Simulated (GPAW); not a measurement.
# Local fields in the response of CsBr

CsBr (space group Pm3̄m, No. 221); a = 4.286 Å. The run used LDA in GPAW, with local fields in the random-phase approximation (RPA), on a mesh of 16 × 16 × 16 k-points, with Lorentzian lines of 0.20 eV full width, widened afterwards by a Gaussian of 0.22 eV to dampen the ripples of the k-mesh.

An outer field makes the electrons answer unevenly within the cell, and that unevenness acts back on them. Leaving it out gives the dashed curve.

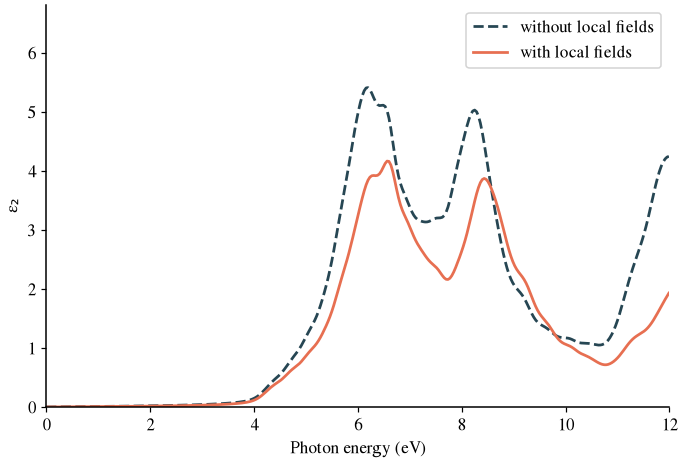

Local fields take the electrons' dielectric constant ε∞ from 3.51 to 2.96, a change of −15.6 %. Over the range shown they shrink the area under ε₂ by 25 %.

Weak waves in the curves can still stem from the k-mesh. The attraction between electron and hole is left out; with a gap this wide it binds excitons that shape the first part of a measured spectrum. Since LDA tends to underestimate gaps, a measured spectrum probably starts at higher energy, and what the run absorbs below the true gap is an error of the functional.

Values given without a source come from calculations.

Wall times in the study that this comes from, which may hold more runs than are used here (GPAW, LDA, CsBr, 2 atoms, cutoff 450 eV), all on 1 thread of Intel Xeon Platinum 8488C (Sapphire Rapids), shared host:

| run | k-mesh | local-field cutoff | wall time |
| --- | --- | --- | --- |
| SCF | 5×5×5 | – | 2.9 s |
| states at fixed density | 16×16×16 | – | 3.5 min |
| dielectric function | 16×16×16 | 100 eV | 36 s |

Each time is that of one step. Some steps read the files of earlier runs, which need not all be listed here.
